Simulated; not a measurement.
# LiCl: 5 runs along one coordinate

System: LiCl (I4/mmm, 2 atoms in the cell).
Method: DFT r2SCAN, scalar-relativistic, plane waves, PAW, no spin polarisation.

The 5 runs differ only in the geometry, by a strain of the cell at fixed fractional positions. Against run 3, the strain is εxx = η and εyy = η. The structure derives from an entry of the Crystallography Open Database.

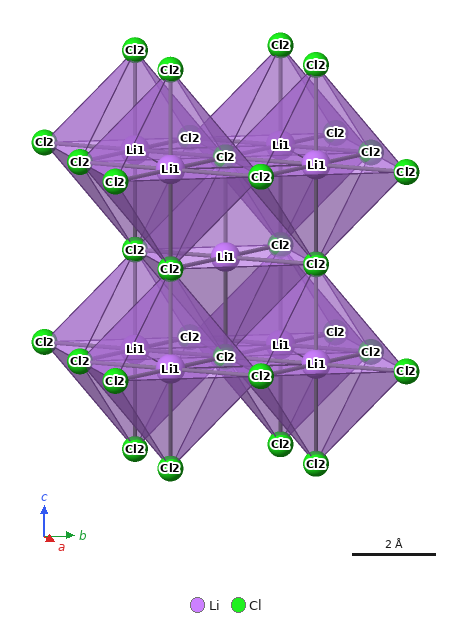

Figure 1. The structure of run 3 (polyhedral view of the cell 2 times as large as that of the calculation, set on its symmetry axes, seen slightly off an axis; polyhedra are completed across the faces of the cell; atoms are numbered from 1 in the order of the input). An atom can appear more than once, as a periodic image.

**Input of run 3**
```yaml
crystal:
  lattice:
    - [0.0, 2.56476, 2.436522]
    - [2.56476, 0.0, 2.436522]
    - [2.56476, 2.56476, 0.0]
  atoms:
    - { symbol: Li, position: [0.0, 0.0, 0.0] }
    - { symbol: Cl, position: [0.5, 0.5, 0.5] }
basis:
  ecutwfc: 500
kpoints:
  mp_grid: { grid: [8, 8, 8] }
hamiltonian:
  xc: r2scan
scf:
  occupations: { method: gaussian, width: 0.05 }
output:
  forces: true
  stress: true
  eigenvalues: true
```

Command:
```bash
dft run input.yaml --threads 1 --pin off --max-ram 2560MiB --backend cpu --events-out ev --progress --plain --runs-dir out
```

Lattice vectors (Å) and fractional positions of run 3:
```
   0.000000    2.564760    2.436522
   2.564760    0.000000    2.436522
   2.564760    2.564760    0.000000
Li  0.000000  0.000000  0.000000
Cl  0.500000  0.500000  0.500000
```

Run 2 differs from it as follows:
```diff
-    - [0.0, 2.56476, 2.436522]
-    - [2.56476, 0.0, 2.436522]
-    - [2.56476, 2.56476, 0.0]
+    - [0.0, 2.500641, 2.436522]
+    - [2.500641, 0.0, 2.436522]
+    - [2.500641, 2.500641, 0.0]
```

**Results, with one run withheld**

| run | strain parameter η (%) | free energy per atom, from the lowest run given (meV) | pressure (GPa) | gap on the mesh (eV) |
| --- | --- | --- | --- | --- |
| 1 | −5.0000 | 34.30 | 6.85 | 7.68 |
| 2 | −2.5000 | ? | ? | ? |
| 3 | 0.0000 | 0.00 | 1.78 | 7.50 |
| 4 | 2.5000 | 0.47 | 0.13 | 7.16 |
| 5 | 5.0000 | 8.84 | −1.11 | 6.86 |

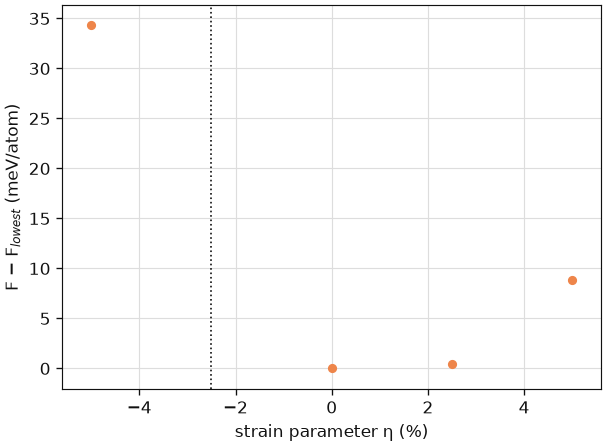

Figure 2. Free energy per atom of the runs given; the dotted line marks run 2.

Fit the runs given and predict run 2.

A quadratic polynomial in the coordinate, fitted to the 4 runs given, misses them by at most 0.84 meV per atom. With x = η − 0.6250, it reads F = −0.60673 − 1.4518 x + 0.84182 x² (meV per atom). At run 2 it gives 12.15 meV per atom, and the run itself gives 10.13. The fit has its minimum at η = 1.4873 %. The fit misses that run by 2.02 meV per atom. The gap on the mesh goes, without turning, from 7.68 eV in run 1 to 6.86 eV in run 5; run 2 has 7.60 eV. These are gaps of this functional on this mesh, which can miss the band edges; they aren't the measured gap.

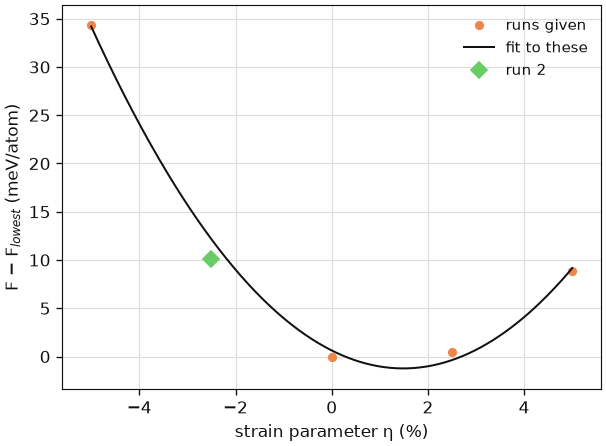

Figure 3. The fit and the withheld run.

**Output, shortened to warnings, some set-up lines, iterations and results (run 2)**
```
Basis set: ecut = 500 eV, 757 PW (Γ), exchange–correlation on 108×108×108 points (64 copies of the dense FFT grid, shifted against one another)
Symmetry: 16 space group operations
k-points: 59 of 512
Initial density: superposition of atomic densities (neutral atoms: chi_scale 0, normalization atom), corrected by the library's trained network
[...]
SCF iter   1: F=—  HF=-1292.732291 eV  |F-HF|=—  |Δ(HF+E_count)|=         —  Δρ=4.43e-3  dr2=2.63e-3  dr2_τ=3.33e-3  ethr=1.77e-3  ⟨swp⟩=6.7  Hψ=3920  notcnv=0
SCF iter   2: F=—  HF=-1292.757291 eV  |F-HF|=—  |Δ(HF+E_count)|=   2.50e-2  Δρ=2.20e-3  dr2=6.99e-4  dr2_τ=2.33e-5  ethr=2.63e-5  ⟨swp⟩=2.0  Hψ=1533  notcnv=0
SCF iter   3: F=—  HF=-1292.757319 eV  |F-HF|=—  |Δ(HF+E_count)|=   2.83e-5  Δρ=3.90e-4  dr2=4.78e-5  dr2_τ=1.12e-5  ethr=6.99e-6  ⟨swp⟩=2.0  Hψ=767  notcnv=0
SCF iter   4: F=—  HF=-1292.757305 eV  |F-HF|=—  |Δ(HF+E_count)|=   1.36e-5  Δρ=3.77e-5  dr2=4.44e-7  dr2_τ=4.79e-8  ethr=4.78e-7  ⟨swp⟩=2.3  Hψ=720  notcnv=0
SCF iter   5: F=-1292.757307 eV  HF=-1292.757307 eV  |F-HF|=2.71e-8  |Δ(HF+E_count)|=   1.26e-6  Δρ=1.20e-5  dr2=1.50e-8  dr2_τ=2.97e-9  ethr=4.44e-9  ⟨swp⟩=2.0  Hψ=767  …
SCF iter   6: F=-1292.757307 eV  HF=-1292.757307 eV  |F-HF|=1.01e-9  |Δ(HF+E_count)|=   2.97e-8  Δρ=1.27e-6  dr2=5.91e-10  dr2_τ=1.08e-10  ethr=1.50e-10  ⟨swp⟩=2.0  Hψ=1759  …
SCF 1 converged in 6 iterations: F = -1292.757307 eV  dr2 = 5.91e-10
SCF converged after 6 iterations
Free energy (F): -1292.757307 eV
Harris-Foulkes:  -1292.757307 eV  (|F-HF|=1.01e-9)
Internal energy: -1292.757307 eV  (E = F + TS)
E sigma→0 (E₀):  -1292.757307 eV
Fermi energy:    6.095288 eV
--- Per-component energies (eV) ---
  E_band       = -102.872110
  E_kinetic    = 185.017254
  E_local      = -303.418967  (includes V_loc(G=0)·N_el)
  E_nonlocal   = -4.824908
  E_hartree    = 87.691792
  E_xc         = -116.050268
  E_vxc        = -151.566767  (∫ρ·V_xc dr)
  E_paw        = -688.504941  (= ΣΔE_a)
  E_vpaw       = -11.408825  (= ΣTr[D̂ρ^β])
  E_aug_tail   = -0.000071  (compensation charges beyond the density's cutoff)
  E_vtau       = 7.946833  (kinetic-family band-sum trace: ∫τ·v_τ [+ j·A + Jᵃ·Aᵃ] dr)
  E_ewald      = -452.530791
  E_core_change = -0.136407  (= ΣΔE_core)
  E_smearing   = -0.000000  (= −TS)
  E_closure    = 0.000000  (closes the sum)
  Σ components = -1292.757307   (vs F -1292.757307, Δ=0.00e0)
--- Forces (eV/Å), atoms counted from 1 ---
  atom   1  Li    -0.00000000    -0.00000000    -0.00000000
  atom   2  Cl     0.00000000    -0.00000000     0.00000000
  max |Σ_I F_I| component: 2.96e-30 eV/Å
--- Stress (GPa, compression-positive) ---
        3.385605       0.000000       0.000000
        0.000000       3.385605       0.000000
        0.000000       0.000000       5.140389
  P = ⅓ Tr σ = 3.9705 GPa (39.705 kbar)
```

Time and hardware: 5 timed runs behind this (r2SCAN single point; inputs of 2 atoms) took 1.1 to 2.8 s of wall time each (median 1.5 s), on one thread of virtual AMD Turin (Zen 5). The hosts were shared with other jobs. The program was a development build.
